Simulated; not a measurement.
## Single-point calculation, with input and output: LiHf4O8 (charge +1)

The run: single-point calculation of LiHf4O8 (defect cell, 13 atoms in the cell, total charge +1). Method and program: DFT PBE, scalar-relativistic, plane waves, PAW, PAW set soft_1, no spin polarisation.

The structure derives from an entry of the Crystallography Open Database. Figures and captions count atoms from 1; the log counts them from 0 in places.

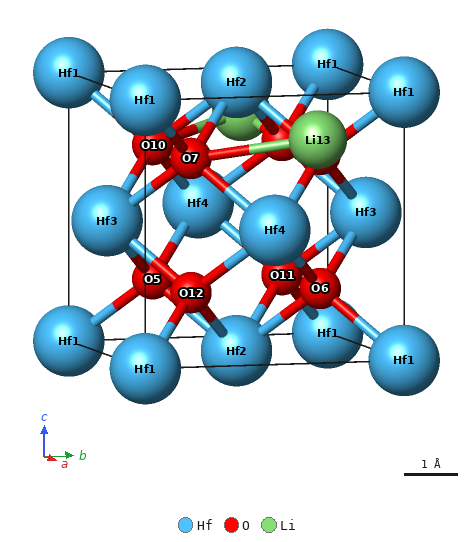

The structure as given in the input (ball-and-stick view of the cell of the calculation, seen slightly off an axis; atoms are numbered from 1 in the order of the input).

### The input
```yaml
crystal:
  lattice:
    - [5.0981362876, 0.0, 0.0]
    - [0.0, -5.0981362876, 0.0]
    - [0.0, 0.0, -5.0981362876]
  atoms:
    - { symbol: Hf, position: [0.0, 1.0, 1.0] }
    - { symbol: Hf, position: [0.5, 0.5, 1.0] }
    - { symbol: Hf, position: [0.5, 1.0, 0.5] }
    - { symbol: Hf, position: [0.0, 0.5, 0.5] }
    - { symbol: O, position: [0.25, 0.25, 0.25] }
    - { symbol: O, position: [0.75, 0.75, 0.25] }
    - { symbol: O, position: [0.75, 0.25, 0.75] }
    - { symbol: O, position: [0.25, 0.75, 0.75] }
    - { symbol: O, position: [0.75, 0.75, 0.75] }
    - { symbol: O, position: [0.25, 0.25, 0.75] }
    - { symbol: O, position: [0.25, 0.75, 0.25] }
    - { symbol: O, position: [0.75, 0.25, 0.25] }
    - { symbol: Li, position: [1.0000166938, 0.6666499728, 0.8333166395] }
total_charge: 1
basis:
  ecutwfc: 420
kpoints:
  mp_grid: { grid: [4, 4, 4] }
hamiltonian:
  xc: pbe
  pseudopotentials: { kind: paw, paw: { folder: soft_1 } }
scf:
  occupations: { method: gaussian, width: 0.05 }
output:
  forces: true
  stress: true
  eigenvalues: true
  write_density: true
  write_potential: true
  elf: true
  volumetric_format: npy
```

Launched with:
```bash
dft run input.yaml --threads 4 --pin off --max-ram 8192MiB --backend cpu --events-out ev --progress --plain --runs-dir out
```

### Log
```
Warning: at least one further symmetry operation maps every atom of the structure, as the run holds it, onto an atom to within 3.08e-5 (fractional), and is not used: no operation is sought that the atoms, as the run holds them, miss by more than 2.00e-5, twice crystal.symmetry.tolerance (1.0e-5). The run uses 1 unitary operations. The run imposes no operation that its atoms and lattice do not hold. Figures that only the operations left out would make equal are not made equal, and some can differ by far more than the structure misses those operations by: interpolated phonon frequencies and what the tetrahedron methods give by atom among them (crystal.symmetry.tolerance lists what is known). If the more symmetric structure is meant (of a frozen-density pass: in the run whose state it reads), write the positions to more decimals or symmetrise them. If the atoms are displaced on purpose, the operation is rightly left out
Engine: dft, x86_64-unknown-linux-gnu
Pseudopotentials: kind: paw
Pseudopotential: Hf, paw, valence charge 26, recommended cutoff 420 eV (normal), [file]
Pseudopotential: O, paw, valence charge 6, recommended cutoff 420 eV (normal), [file]
Pseudopotential: Li, paw, valence charge 3, recommended cutoff 420 eV (normal), [file]
Functional definition: PBE
  parameter kappa = 0.804
  parameter beta = 0.06672455060314922
  exchange = pbe_x(kappa = kappa, mu = beta*pi^2/3)
  correlation = pbe_c(beta = beta)
Crystal: 13 atoms, lattice volume = 132.506 Å³
Basis set: ecut = 420 eV, 2553 PW (Γ), exchange–correlation on 72×72×72 points (8 copies of the dense FFT grid, shifted against one another)
Bands: 93, of which v1, the nominal top of the filled ones, is band 77 counted from 1 (76 counted from 0)
Symmetry: 1 space group operations
Space group: P1 (ITA 1), of the structure as read, at distance tolerance 5.1e-5 Å
k-points: 36 of 64 (time reversal used)
Non-local potential: Hf, projectors of the file, l = 0: 3, l = 1: 2, l = 2: 2, l = 3: 3
Non-local potential: O, projectors of the file, l = 0: 2, l = 1: 2, l = 2: 1
Non-local potential: Li, projectors of the file, l = 0: 3, l = 1: 2, l = 2: 1
PAW form: soft (Blöchl's): semilocal exchange-correlation on the pseudo side does not see the compensation charge
PAW one-centre angular grid: Hf, 590 points (default); XC on 64 Gauss nodes
PAW one-centre angular grid: O, 110 points (default); XC on 64 Gauss nodes
PAW one-centre angular grid: Li, 110 points (default); XC on 96 Gauss nodes
Initial density: superposition of atomic densities (chi_scale 0.1, normalization cell, long waves kept (reshape's long-wave potential 0.01 eV rms))
Initial wavefunctions: pseudopotential atomic-orbital guess
Functional: x = pbe(κ = 0.804, μ = 0.2195149727645171), c = pbe(β = 0.06672455060314922)
SCF iter   1: F=—  HF=-67673.470760 eV  |F-HF|=—  |Δ(HF+E_count)|=         —  Δρ=1.38e-1  dr2=2.58e1  ethr=3.10e-3  ⟨swp⟩=6.0  Hψ=11553  notcnv=0  defer=30
preconditioner: auto → Resta (q_TF=auto, 2.798 Å⁻¹)  ε∞=4.8  [insulator: Δε(μ)=0.791 eV  Ē_g=19.808 eV  σ=0.050 eV  W_gap=1.00  n_scr=56 (ndim 8)  ℏωp=38.7 eV  f_vac=0.001  D(μ)=0.00/eV (n_scr^D=0)  ε∞_Penn≈4.8]
SCF iter   2: F=—  HF=-67666.319228 eV  |F-HF|=—  |Δ(HF+E_count)|=    7.15e0  Δρ=5.96e-2  dr2=5.80e0  ethr=3.10e-3  ⟨swp⟩=3.0  Hψ=7175  notcnv=0  defer=294
SCF iter   3: F=—  HF=-67664.404664 eV  |F-HF|=—  |Δ(HF+E_count)|=    1.91e0  Δρ=2.05e-2  dr2=7.78e-1  ethr=3.10e-3  ⟨swp⟩=2.8  Hψ=5968  notcnv=0  defer=294
SCF iter   4: F=—  HF=-67664.041699 eV  |F-HF|=—  |Δ(HF+E_count)|=   3.63e-1  Δρ=1.15e-2  dr2=1.64e-1  ethr=5.05e-4  ⟨swp⟩=3.0  Hψ=7038  notcnv=0  defer=291
SCF iter   5: F=—  HF=-67664.104053 eV  |F-HF|=—  |Δ(HF+E_count)|=   6.24e-2  Δρ=4.32e-3  dr2=2.45e-2  ethr=1.07e-4  ⟨swp⟩=2.0  Hψ=6118  notcnv=0  defer=291
SCF iter   6: F=—  HF=-67664.103139 eV  |F-HF|=—  |Δ(HF+E_count)|=   9.14e-4  Δρ=1.32e-3  dr2=2.47e-3  ethr=1.59e-5  ⟨swp⟩=2.0  Hψ=5254  notcnv=0  defer=291
SCF iter   7: F=—  HF=-67664.106329 eV  |F-HF|=—  |Δ(HF+E_count)|=   3.19e-3  Δρ=5.19e-4  dr2=4.10e-4  ethr=1.60e-6  ⟨swp⟩=2.0  Hψ=5873  notcnv=0  defer=291
SCF iter   8: F=—  HF=-67664.106801 eV  |F-HF|=—  |Δ(HF+E_count)|=   4.71e-4  Δρ=3.21e-4  dr2=1.15e-4  ethr=2.66e-7  ⟨swp⟩=3.0  Hψ=6632  notcnv=0  defer=291
SCF iter   9: F=—  HF=-67664.106755 eV  |F-HF|=—  |Δ(HF+E_count)|=   4.61e-5  Δρ=9.47e-5  dr2=1.12e-5  ethr=7.46e-8  ⟨swp⟩=3.0  Hψ=6022  notcnv=0  defer=291
SCF iter  10: F=—  HF=-67664.105960 eV  |F-HF|=—  |Δ(HF+E_count)|=   7.95e-4  Δρ=2.64e-5  dr2=7.26e-7  ethr=7.24e-9  ⟨swp⟩=2.2  Hψ=5829  notcnv=0  defer=291
SCF iter  11: F=-67664.105961 eV  HF=-67664.105961 eV  |F-HF|=1.98e-9  |Δ(HF+E_count)|=   1.25e-6  Δρ=6.30e-6  dr2=5.38e-8  ethr=6.49e-11  ⟨swp⟩=18.1  Hψ=33171  notcnv=0
SCF 1 converged in 11 iterations: F = -67664.105961 eV  dr2 = 5.38e-8
  greatest PAW one-centre occupation: 1.002 electrons in one spin orbital (limit 2), on the Li atom at site 12 (counted from 0), in its partial waves of l = 0
```

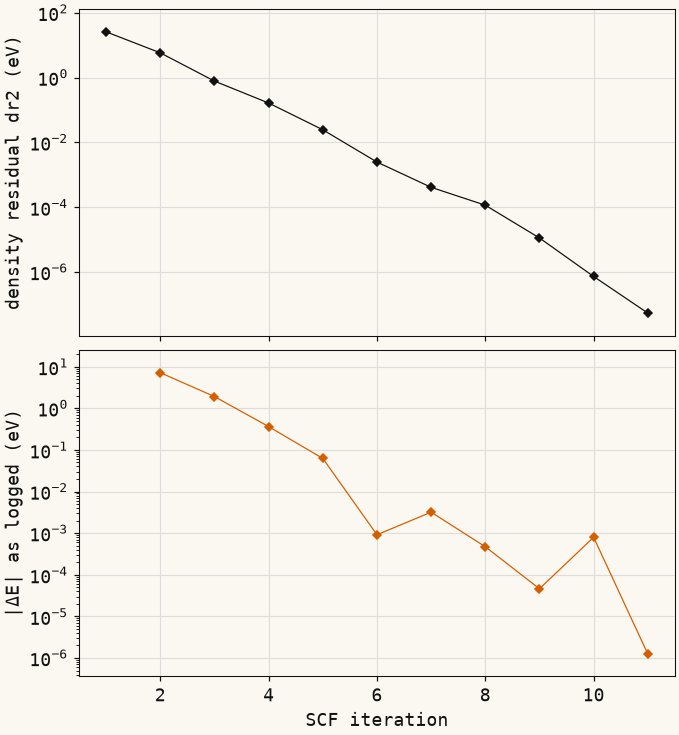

Convergence of the self-consistent field: density residual dr2 and size of the energy change against the SCF iteration. The residual falls at every step.

```
SCF converged after 11 iterations
Free energy (F): -67664.105961 eV
Harris-Foulkes:  -67664.105961 eV  (|F-HF|=1.98e-9)
Internal energy: -67664.105961 eV  (E = F + TS)
E sigma→0 (E₀):  -67664.105961 eV
Fermi energy:    16.345762 eV
--- Per-component energies (eV) ---
  E_band       = -31.501205
  E_kinetic    = 2983.597903
  E_local      = -28024.416348  (includes V_loc(G=0)·N_el)
  E_nonlocal   = 656.520941
  E_hartree    = 13357.089641
  E_xc         = -1641.537391
  E_vxc        = -1754.172692  (∫ρ·V_xc dr)
  E_paw        = -32121.683943  (= ΣΔE_a)
  E_vpaw       = -607.213749  (= ΣTr[D̂ρ^β])
  E_aug_tail   = 0.007583  (compensation charges beyond the density's cutoff)
  E_ewald      = -22873.684348
  E_smearing   = -0.000000  (= −TS)
  E_closure    = -0.000000  (closes the sum)
  E_deformation_potential = 24.421069  (in the stress; not in F)
  Σ components = -67664.105961   (vs F -67664.105961, Δ=0.00e0)
--- Forces (eV/Å), atoms counted from 1 ---
  atom   1  Hf    -0.00045638    -7.17550462    -4.08810794
  atom   2  Hf     0.00039043     1.25619477    -1.25637199
  atom   3  Hf     0.00014763    -0.89391360     0.89398453
  atom   4  Hf    -0.00045678     4.08940088     7.17886456
  atom   5  O     -0.21127725    -0.10587994     0.10576827
  atom   6  O      0.31992825     0.17028418     0.29143058
  atom   7  O      0.32002724    -0.29165624    -0.17026159
  atom   8  O      4.92019435    -2.02545235     2.02458733
  atom   9  O     -4.91517396    -2.02342864     2.02256445
  atom  10  O     -0.32007574    -0.29173597    -0.17030586
  atom  11  O     -0.31997674     0.17032846     0.29151029
  atom  12  O      0.21131339    -0.10589330     0.10578162
  atom  13  Li    -0.00458504     7.22723744    -7.22942474
  max |Σ_I F_I| component: 1.95e-5 eV/Å
--- Stress (GPa, compression-positive) ---
       25.077255      -0.002194       0.002192
       -0.002194      23.045473       9.392665
        0.002192       9.392665      23.048426
  P = ⅓ Tr σ = 23.7237 GPa (237.237 kbar)
--- Band table (eV; the first three rows and the last of 36) ---
  k-point 0: bands = ["-46.3940", "-46.3770", "-46.0493", "-46.0286", "-31.4368", "-15.3637", "-15.3049", "-15.1582", "-15.0767", "-14.9149", "-14.8854", "-14.7789", "-14.7254", "-14.7023", "-14.6341", "-14.5919", "-14.5747", "-3.7402", "-3.0438", "-2.2331", "-1.9745", "-1.6299", "-1.6049", "-1.5720", "-0.9547", "3.7275", "3.7291", "3.7388", "3.7405", "3.7445", "3.7531", "3.7857", "3.7995", "3.8070", "3.8179", "3.8473", "3.8532", "3.8540", "3.8857", "4.0859", "4.0901", "4.0926", "4.1045", "4.1047", "4.1060", "4.1118", "4.1195", "4.1259", "4.1287", "4.1289", "4.1342", "4.1343", "4.2514", "8.2535", "8.4288", "8.7737", "9.3784", "9.4460", "9.7039", "11.2481", "11.3134", "11.3741", "11.4584", "11.5871", "11.6611", "12.2266", "13.0525", "13.2398", "13.2856", "13.3088", "13.4514", "14.2921", "14.3076", "14.3402", "14.8076", "14.8998", "14.9292", "17.7623", "18.2635", "18.7096", "18.7721", "18.8669", "20.0411", "20.3388", "20.3816", "20.5994", "21.2674", "21.3272", "21.4228", "22.4100", "22.8095", "22.8460", "22.8760"]
  k-point 1: bands = ["-46.3922", "-46.3787", "-46.0489", "-46.0290", "-31.4369", "-15.3963", "-15.2432", "-15.1161", "-15.0511", "-14.9360", "-14.9114", "-14.7646", "-14.7147", "-14.7115", "-14.6462", "-14.6301", "-14.6054", "-3.4969", "-3.0115", "-2.2737", "-1.8797", "-1.8712", "-1.6374", "-1.5878", "-1.1060", "3.7218", "3.7340", "3.7408", "3.7429", "3.7452", "3.7534", "3.7859", "3.8010", "3.8019", "3.8159", "3.8496", "3.8509", "3.8523", "3.8763", "4.0882", "4.0931", "4.0942", "4.1060", "4.1063", "4.1127", "4.1145", "4.1184", "4.1210", "4.1244", "4.1263", "4.1264", "4.1288", "4.2095", "8.6229", "8.9482", "9.1361", "9.5440", "9.8868", "10.0225", "10.8356", "10.8847", "11.0106", "11.1309", "11.6133", "11.6596", "12.3965", "12.7175", "12.9444", "13.2371", "13.2985", "13.5875", "13.7164", "13.8729", "14.3468", "14.3594", "14.7544", "14.8377", "18.0661", "18.6466", "19.0227", "19.0695", "19.2020", "19.9930", "20.1640", "20.2997", "21.2591", "21.4296", "21.5258", "22.1929", "22.2370", "22.4241", "22.9075", "22.9405"]
  k-point 2: bands = ["-46.3897", "-46.3812", "-46.0484", "-46.0295", "-31.4370", "-15.4129", "-15.1932", "-15.0300", "-15.0041", "-14.9921", "-14.9738", "-14.7303", "-14.7225", "-14.6961", "-14.6704", "-14.6600", "-14.6567", "-3.0412", "-2.9782", "-2.6221", "-2.0184", "-1.7149", "-1.6651", "-1.6186", "-1.3122", "3.7190", "3.7353", "3.7416", "3.7463", "3.7481", "3.7529", "3.7898", "3.7916", "3.8089", "3.8093", "3.8487", "3.8510", "3.8587", "3.8596", "4.0910", "4.0933", "4.1007", "4.1086", "4.1090", "4.1104", "4.1151", "4.1169", "4.1185", "4.1210", "4.1233", "4.1238", "4.1437", "4.1514", "9.1931", "9.6554", "9.7801", "10.0152", "10.1015", "10.2051", "10.4171", "10.4602", "10.8387", "10.9947", "11.1757", "11.9730", "12.1255", "12.2986", "12.5225", "12.5541", "12.5784", "13.3536", "13.8851", "13.9499", "14.3850", "14.3954", "14.6662", "14.7537", "18.3047", "19.0868", "19.4021", "19.4324", "19.5353", "19.8071", "20.0180", "20.0400", "21.5998", "21.7022", "21.7466", "21.8692", "22.7724", "22.9447", "23.0343", "23.0714"]
  k-point 35: bands = ["-46.3895", "-46.3812", "-46.0485", "-46.0295", "-31.4376", "-15.3292", "-15.2927", "-15.1450", "-15.0976", "-15.0747", "-14.8339", "-14.7269", "-14.7210", "-14.7007", "-14.6357", "-14.5942", "-14.5691", "-3.3639", "-2.7494", "-2.4866", "-2.4609", "-1.5773", "-1.5266", "-1.4911", "-1.4718", "3.7152", "3.7293", "3.7390", "3.7438", "3.7564", "3.7574", "3.7894", "3.7970", "3.8054", "3.8136", "3.8456", "3.8518", "3.8565", "3.8708", "4.0883", "4.0895", "4.0956", "4.1027", "4.1065", "4.1087", "4.1114", "4.1231", "4.1261", "4.1268", "4.1342", "4.1368", "4.1408", "4.1506", "9.7833", "10.0955", "10.2854", "10.4790", "10.5967", "10.6141", "10.7429", "10.9020", "11.4363", "11.4403", "11.6878", "11.9023", "12.2779", "12.3118", "12.3471", "12.3496", "12.9191", "13.0436", "13.0863", "13.0904", "13.1137", "13.1451", "13.1893", "13.1997", "18.1833", "19.2821", "19.3130", "19.4027", "19.4906", "19.5780", "19.6797", "19.6797", "21.5441", "21.6392", "21.6492", "21.8078", "22.5083", "23.7735", "23.8719", "23.9848"]
```

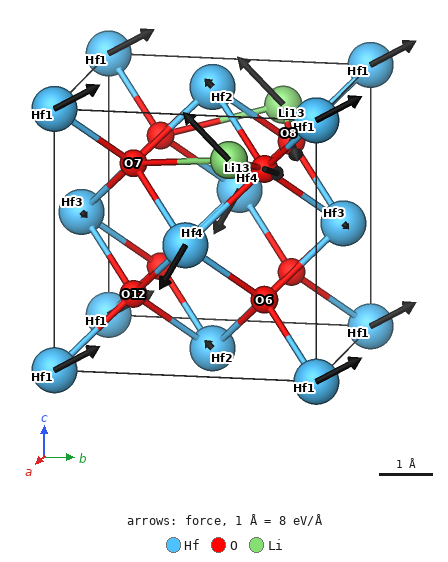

Forces on the atoms as black arrows (ball-and-stick view of the cell of the calculation, seen slightly off an axis; atoms are numbered from 1 in the order of the input); the smallest are left out. The largest act on Li13 (10.22 eV/Å); Hf1, Hf4 (8.26 eV/Å); O8, O9 (5.69 eV/Å). The geometry is not a stationary point of this energy.

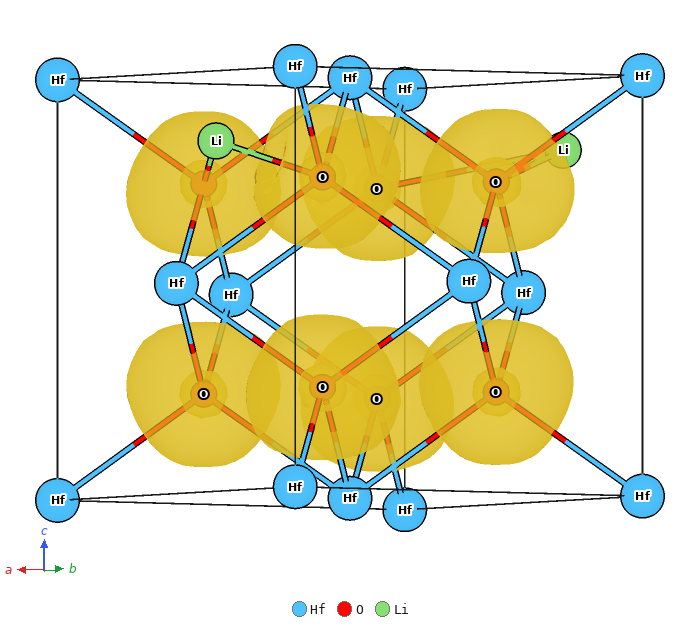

Isosurface of the ELF at 0.6 (yellow), seen at an oblique angle. Core shells and regions of very low density are left out. Sticks mark near contacts. The outline is the calculation cell. Profiles from the grid: Li–O (1.41 Å): the ELF is about 0.65 at the midpoint. Hf–O (2.21 Å): the ELF peaks at about 0.85 in the valence shell of O, 0.6 Å from its nucleus, and drops to about 0.20 between the two atoms. In a PAW calculation such maps are meaningful between the atoms, not at the nuclei.

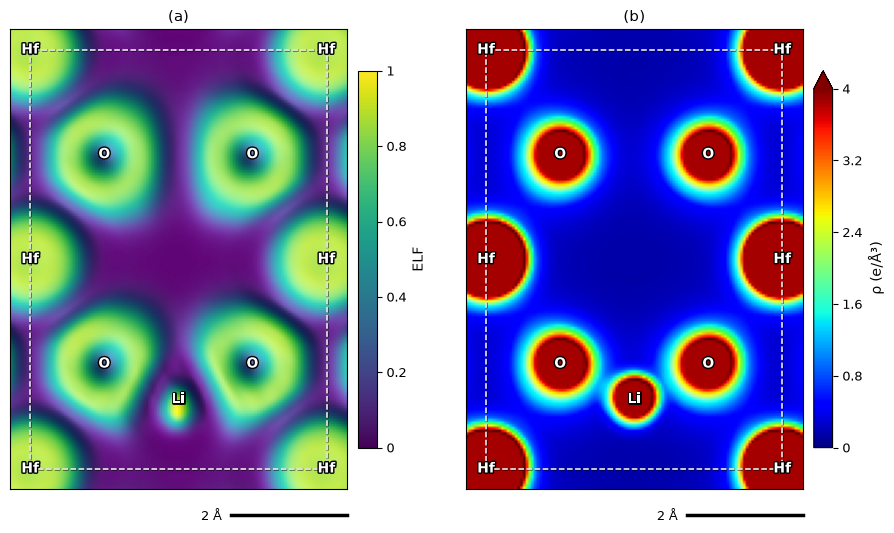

(a) ELF; (b) valence electron density on the (011) plane of the calculation cell. The section cuts through Hf, O and Li sites. Li–O (1.41 Å): ρ at the midpoint is about 1.4 e/Å³; the ELF is about 0.65 at the midpoint. Hf–O (2.21 Å): ρ is about 0.52 e/Å³ halfway; the ELF peaks at about 0.85 in the valence shell of O, 0.6 Å from its nucleus, and drops to about 0.15 between the two atoms. Away from the nuclei the density in this plane falls to 0.02 e/Å³ at its lowest. The strong features right at Hf and Li lie inside the PAW spheres (semicore, d or f shells) and say nothing about bonding.

### Summary

- outcome: converged
- electrons treated: 154
- free energy: −67664.1060 eV
- Fermi energy: 16.346 eV
- gap on the k-point mesh: 2.83 eV
- pressure: 23.72 GPa
- largest force (length of the vector): 10.222 eV/Å
- hardware: 4 threads of AMD EPYC (Zen 3), 32 GiB of memory available, shared host
- wall time: 15 s (CPU time 59 s)
- peak memory: 0.77 GiB

### Notes

Spin–orbit coupling is left out, which matters for Hf.
